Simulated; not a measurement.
# H₇NOSi₂: a spread of methods and bases

Aim: run H₇NOSi₂ under a spread of inputs, and see what each costs and gives.

Method: the settings change from run to run; program: unnamed code, Gaussian basis.

### Step 1. The relaxed structure

An earlier PBE0-D4 in a triple-zeta def2 set relaxation fixed the geometry.

SMILES `O[SiH2]N[SiH3]`, 11 atoms, charge 0, spin multiplicity 1.

Atoms are counted from 1 here; the program's logs count them from 0.

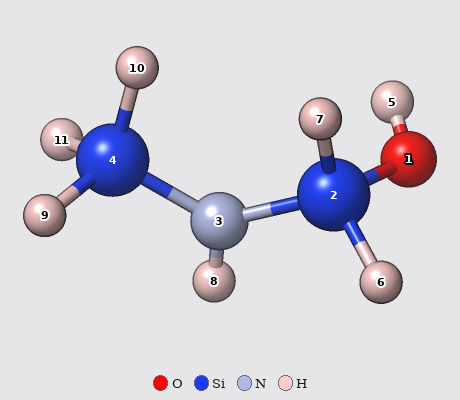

The structure; oxygen red, silicon blue, nitrogen light blue, hydrogen pink; atoms are numbered from 1 in the order of the file.

### Step 2. wB97M-V/6-31G*

Options: unrestricted orbitals, a point charge of 0.50 e beside it.

in.yaml reads:

```yaml
crystal:
  periodic: [false, false, false]
  atoms:
    - {symbol: O, position_ang: [-1.209971, 2.153174, -0.375617]}
    - {symbol: Si, position_ang: [-0.478116, 0.818150, -0.999653]}
    - {symbol: N, position_ang: [-0.459450, -0.533040, 0.063470]}
    - {symbol: Si, position_ang: [0.882044, -1.264519, 0.869123]}
    - {symbol: H, position_ang: [-0.836891, 2.530539, 0.422404]}
    - {symbol: H, position_ang: [-1.284256, 0.527867, -2.206530]}
    - {symbol: H, position_ang: [0.946546, 1.084218, -1.324270]}
    - {symbol: H, position_ang: [-1.359124, -0.962033, 0.236700]}
    - {symbol: H, position_ang: [1.194408, -2.621128, 0.341795]}
    - {symbol: H, position_ang: [2.058124, -0.382291, 0.666840]}
    - {symbol: H, position_ang: [0.611989, -1.408037, 2.326236]}
basis:
  gaussian: {orbitals: "6-31G*", point_charges: [{charge: 0.50, position_ang: [5.833, -0.958, -0.829]}]}
magnetization: {spin_polarized: true, initial_magnetization: 0}
hamiltonian: {xc: {name: wB97M-V}}
```

Started as:

```console
$ dft run in.yaml --threads 4 --pin off --events-out ev --progress --plain --max-ram 10444MiB
```

The program printed:

```text
Functional definition: wB97M-V
  name "wB97M-V"
  cite "Mardirossian & Head-Gordon, J. Chem. Phys. 144, 214110 (2016) doi:10.1063/1.4952647"
  cite "Becke, J. Chem. Phys. 107, 8554 (1997) doi:10.1063/1.475007"
  cite "Vydrov & Van Voorhis, J. Chem. Phys. 133, 244103 (2010) doi:10.1063/1.3521275"
  # Of w^i u^j: cxij and so on, Table III.
  parameter omega = 0.3/bohr
  parameter cx = 0.15
  parameter cx01 = 1.007
  parameter cx10 = 0.259
  parameter css00 = 0.443
  parameter css04 = -1.437
  parameter css10 = -4.535
  parameter css20 = -3.390
  parameter css43 = 4.278
  parameter cos00 = 1.000
  parameter cos10 = 1.358
  parameter cos20 = 2.924
  parameter cos21 = -8.812
  parameter cos60 = -1.390
  parameter cos61 = 9.142
  parameter b = 6.0
  parameter c = 0.01
  gx(w, u) = 1 - cx + cx01*u + cx10*w
  gss(w, u) = css00 + css04*u^4 + css10*w + css20*w^2 + css43*w^4*u^3
  gos(w, u) = cos00 + cos10*w + (cos20 + cos21*u)*w^2 + (cos60 + cos61*u)*w^6
  exchange = spin_sum(e_x_unif_sr(omega)*gx(b97_w, b97_u_x)) + cx*exact_x_sr(omega) + exact_x_lr(omega)
  correlation = spin_sum(e_c_pw_mod_same_spin*gss(b97_w, b97_u_same))
      + integral(e_c_pw_mod_opposite_spin*gos(b97_w_opposite, b97_u_opposite)) + vv10(b, c)
816 factors; integrals over basis functions are off by at most 9.2e-4 eV
261 factors; integrals over basis functions are off by at most 4.3e-6 eV
mean field evaluation 1: about -19398.6981 eV, gradient 4.0e1 eV
mean field evaluation 2: about -19398.4574 eV, gradient 4.1e1 eV
mean field evaluation 4: about -19404.5106 eV, gradient 6.5e-1 eV
mean field evaluation 8: about -19404.6613 eV, gradient 6.2e-3 eV
mean field evaluation 16: about -19404.6613 eV, gradient 1.9e-5 eV
mean field -19404.66128801 eV, -713.1081493827 hartree, gradient 1.9e-5 eV, S^2 0.000000; 0 other end points of the search recorded, 0 dependent functions left out
reference -19404.66133581 eV, -713.1081511392 hartree; 25, 25 occupied and 57, 57 virtual orbitals, 816 factors
Total energy: -19404.66133581 eV, -713.1081511392 hartree
```

It took 3.3 s on 4 threads of Intel Xeon Platinum 8488C, shared host; peak memory 0.44 GiB.

⟨S²⟩ 0.000.

### Step 3. PBE0/6-31G*

This run has a grid of angular degree 11.

Changes to in.yaml since step 2:

```diff
@@ -15,4 +15,3 @@
 basis:
-  gaussian: {orbitals: "6-31G*", point_charges: [{charge: 0.50, position_ang: [5.833, -0.958, -0.829]}]}
-magnetization: {spin_polarized: true, initial_magnetization: 0}
-hamiltonian: {xc: {name: wB97M-V}}
+  gaussian: {orbitals: "6-31G*", final_grid: {core_spheres: 5, valence_spheres: 4, degree: 11}}
+hamiltonian: {xc: {name: PBE0}}
```

The command is unchanged.

The program printed:

```text
Functional definition: PBE0
  name "PBE0"
  cite "Adamo & Barone, J. Chem. Phys. 110, 6158 (1999) doi:10.1063/1.478522"
  cite "Perdew, Burke & Ernzerhof, Phys. Rev. Lett. 77, 3865 (1996) doi:10.1103/PhysRevLett.77.3865"
  parent pbe
  parameter a = 0.25
  parameter kappa = 0.804
  parameter beta = 0.06672455060314922
  exchange = (1 - a)*pbe_x(kappa = kappa, mu = beta*pi^2/3) + a*exact_x
  correlation = pbe_c(beta = beta)
816 factors; integrals over basis functions are off by at most 9.2e-4 eV
mean field evaluation 1: about -19388.5787 eV, gradient 6.6e1 eV
mean field evaluation 2: about -19378.3996 eV, gradient 9.4e1 eV
mean field evaluation 4: about -19396.3040 eV, gradient 1.4e0 eV
mean field evaluation 8: about -19396.5798 eV, gradient 3.1e-1 eV
mean field evaluation 16: about -19396.5800 eV, gradient 3.2e-5 eV
mean field -19396.57996562 eV, -712.8111662623 hartree, gradient 3.2e-5 eV, S^2 0.000000; 0 other end points of the search recorded, 0 dependent functions left out
reference -19396.57998223 eV, -712.8111668729 hartree; 25, 25 occupied and 57, 57 virtual orbitals, 816 factors
Total energy: -19396.57998223 eV, -712.8111668729 hartree
```

Run time: 0.4 s. Hardware: 4 threads of Intel Xeon Platinum 8488C, shared host.

### Step 4. r2SCAN50/cc-pVDZ

Options: a point charge of 0.50 e beside it, high accuracy.

Changes to in.yaml since step 3:

```diff
@@ -15,3 +15,4 @@
 basis:
-  gaussian: {orbitals: "6-31G*", final_grid: {core_spheres: 5, valence_spheres: 4, degree: 11}}
-hamiltonian: {xc: {name: PBE0}}
+  gaussian: {orbitals: cc-pVDZ, point_charges: [{charge: 0.50, position_ang: [4.695, 0.359, 0.986]}]}
+hamiltonian: {xc: {name: r2SCAN50}}
+accuracy: high
```

The command is unchanged.

The program printed:

```text
Functional definition: r2SCAN50
  name "r2SCAN50"
  cite "Bursch, Neugebauer, Ehlert & Grimme, J. Chem. Phys. 156, 134105 (2022) doi:10.1063/5.0086040"
  cite "Furness, Kaplan, Ning, Perdew & Sun, J. Phys. Chem. Lett. 11, 8208 (2020) doi:10.1021/acs.jpclett.0c02405"
  cite "Furness, Kaplan, Ning, Perdew & Sun, J. Phys. Chem. Lett. 11, 9248 (2020) doi:10.1021/acs.jpclett.0c03077"
  parent r2scan
  parameter a = 0.5
  parameter k0 = 0.174
  parameter k1 = 0.065
  parameter a1 = 4.9479
  exchange = (1 - a)*r2scan_x(k0 = k0, k1 = k1, a1 = a1) + a*exact_x
  correlation = r2scan_c
2369 factors; integrals over basis functions are off by at most 3.6e-9 eV
mean field evaluation 1: about -19398.5667 eV, gradient 5.2e1 eV
mean field evaluation 2: about -19397.9178 eV, gradient 5.4e1 eV
mean field evaluation 4: about -19403.4430 eV, gradient 4.4e-1 eV
mean field evaluation 8: about -19403.8279 eV, gradient 2.0e-1 eV
mean field evaluation 16: about -19403.8281 eV, gradient 3.8e-5 eV
mean field -19403.82806099 eV, -713.0775288545 hartree, gradient 6.5e-8 eV, S^2 0.000000; 0 other end points of the search recorded, 0 dependent functions left out
reference -19403.82806154 eV, -713.0775288745 hartree; 25, 25 occupied and 74, 74 virtual orbitals, 2369 factors
Total energy: -19403.82806154 eV, -713.0775288745 hartree
```

Run time: 3.8 s. Hardware: 4 threads of Intel Xeon Platinum 8488C, shared host; peak memory 0.5 GiB.

### Step 5. r2SCANh/def2-TZVPP

This run has D3(BJ) dispersion, high accuracy, the search for lower states set to off.

Changes to in.yaml since step 4:

```diff
@@ -15,4 +15,6 @@
 basis:
-  gaussian: {orbitals: cc-pVDZ, point_charges: [{charge: 0.50, position_ang: [4.695, 0.359, 0.986]}]}
-hamiltonian: {xc: {name: r2SCAN50}}
+  gaussian: {orbitals: def2-TZVPP}
+hamiltonian: {xc: {name: r2SCANh}, dispersion: d3bj}
 accuracy: high
+scf: {lower_state_search: off}
+output: {forces: true}
```

The command is unchanged.

The program printed:

```text
Warning: the engine holds no damping parameters fitted to this dispersion correction and functional, so the run takes those fitted to r2scanh beside the three-body term, which d3bj leaves out (hamiltonian.dispersion, under Limitations)
Functional definition: r2SCANh
  name "r2SCANh"
  cite "Bursch, Neugebauer, Ehlert & Grimme, J. Chem. Phys. 156, 134105 (2022) doi:10.1063/5.0086040"
  cite "Furness, Kaplan, Ning, Perdew & Sun, J. Phys. Chem. Lett. 11, 8208 (2020) doi:10.1021/acs.jpclett.0c02405"
  cite "Furness, Kaplan, Ning, Perdew & Sun, J. Phys. Chem. Lett. 11, 9248 (2020) doi:10.1021/acs.jpclett.0c03077"
  parent r2scan
  parameter a = 0.1
  parameter k0 = 0.174
  parameter k1 = 0.065
  parameter a1 = 4.9479
  exchange = (1 - a)*r2scan_x(k0 = k0, k1 = k1, a1 = a1) + a*exact_x
  correlation = r2scan_c
these checks for a lower state are left out or cut short: stability, starts, cluster_reference, orbital_swaps, neighbouring_geometries, increment
4331 factors; integrals over basis functions are off by at most 1.1e-8 eV
mean field evaluation 1: about -19397.1320 eV, gradient 7.8e1 eV
mean field evaluation 2: about -19376.9315 eV, gradient 1.2e2 eV
mean field evaluation 4: about -19407.4359 eV, gradient 2.2e0 eV
mean field evaluation 8: about -19407.4983 eV, gradient 2.1e-1 eV
mean field evaluation 16: about -19407.4984 eV, gradient 7.2e-5 eV
mean field -19407.49839939 eV, -713.2124113028 hartree, gradient 3.4e-8 eV, S^2 0.000000; 0 other end points of the search recorded, 0 dependent functions left out
the calculation of the forces begins
reference -19407.49840039 eV, -713.2124113396 hartree; 25, 25 occupied and 219, 219 virtual orbitals, 4331 factors
Total energy: -19407.56768932 eV, -713.2149576605 hartree
Atom 0 at    -1.209971     2.153174    -0.375617 Å, force     0.088390    -0.017181     0.074676 eV/Å
Atom 1 at    -0.478116     0.818150    -0.999653 Å, force    -0.017310     0.025636    -0.012763 eV/Å
Atom 2 at    -0.459450    -0.533040     0.063470 Å, force    -0.000805    -0.005925     0.004758 eV/Å
Atom 3 at     0.882044    -1.264519     0.869123 Å, force     0.005565    -0.007287     0.008637 eV/Å
Atom 4 at    -0.836891     2.530539     0.422404 Å, force    -0.053302    -0.045021    -0.103629 eV/Å
Atom 5 at    -1.284256     0.527867    -2.206530 Å, force     0.045283     0.016004     0.060160 eV/Å
Atom 6 at     0.946546     1.084218    -1.324270 Å, force    -0.073294    -0.015991     0.008490 eV/Å
Atom 7 at    -1.359124    -0.962033     0.236700 Å, force     0.059503     0.028518    -0.011135 eV/Å
Atom 8 at     1.194408    -2.621128     0.341795 Å, force    -0.010924     0.066388     0.029526 eV/Å
Atom 9 at     2.058124    -0.382291     0.666840 Å, force    -0.061399    -0.049453     0.015443 eV/Å
Atom 10 at     0.611989    -1.408037     2.326236 Å, force     0.018293     0.004312    -0.074164 eV/Å
Dipole moment:    -0.008034    -0.069391     0.243425 e Å
Checks for a lower state left out: stability, starts, cluster_reference, orbital_swaps, neighbouring_geometries, increment
```

Wall time 13 s (4 threads of Intel Xeon Platinum 8488C, shared host); peak memory 1.6 GiB.

Largest force 0.125 eV/Å, dipole 1.22 D.

### Step 6. rPW86-PBE/def2-TZVPD

Set apart from the defaults: D3(BJ) dispersion, high accuracy.

Changes to in.yaml since step 5:

```diff
@@ -15,6 +15,4 @@
 basis:
-  gaussian: {orbitals: def2-TZVPP}
-hamiltonian: {xc: {name: r2SCANh}, dispersion: d3bj}
+  gaussian: {orbitals: def2-TZVPD}
+hamiltonian: {xc: {name: rPW86-PBE}, dispersion: d3bj}
 accuracy: high
-scf: {lower_state_search: off}
-output: {forces: true}
```

Launched as before.

The program printed:

```text
Functional definition: rPW86-PBE
  name "rPW86-PBE"
  cite "Murray, Lee & Langreth, J. Chem. Theory Comput. 5, 2754 (2009) doi:10.1021/ct900365q"
  cite "Perdew, Burke & Ernzerhof, Phys. Rev. Lett. 77, 3865 (1996) doi:10.1103/PhysRevLett.77.3865"
  parent pbe
  exchange = rpw86_x
  correlation = pbe_c
3866 factors; integrals over basis functions are off by at most 3.5e-9 eV
mean field evaluation 1: about -19418.0218 eV, gradient 9.8e1 eV
mean field evaluation 2: about -19343.8732 eV, gradient 1.9e2 eV
mean field evaluation 4: about -19433.9951 eV, gradient 1.4e1 eV
mean field evaluation 8: about -19434.3728 eV, gradient 2.7e-1 eV
mean field evaluation 16: about -19434.3729 eV, gradient 1.3e-5 eV
mean field -19434.37290404 eV, -714.2000311324 hartree, gradient 8.3e-8 eV, S^2 0.000000; 0 other end points of the search recorded, 0 dependent functions left out
reference -19434.37292226 eV, -714.2000318021 hartree; 25, 25 occupied and 201, 201 virtual orbitals, 3866 factors
Total energy: -19434.60553545 eV, -714.2085801791 hartree
```

Run time: 11 s. Hardware: 4 threads of Intel Xeon Platinum 8488C, shared host; peak memory 1.5 GiB.

(Part 1 of 2 ends here.)
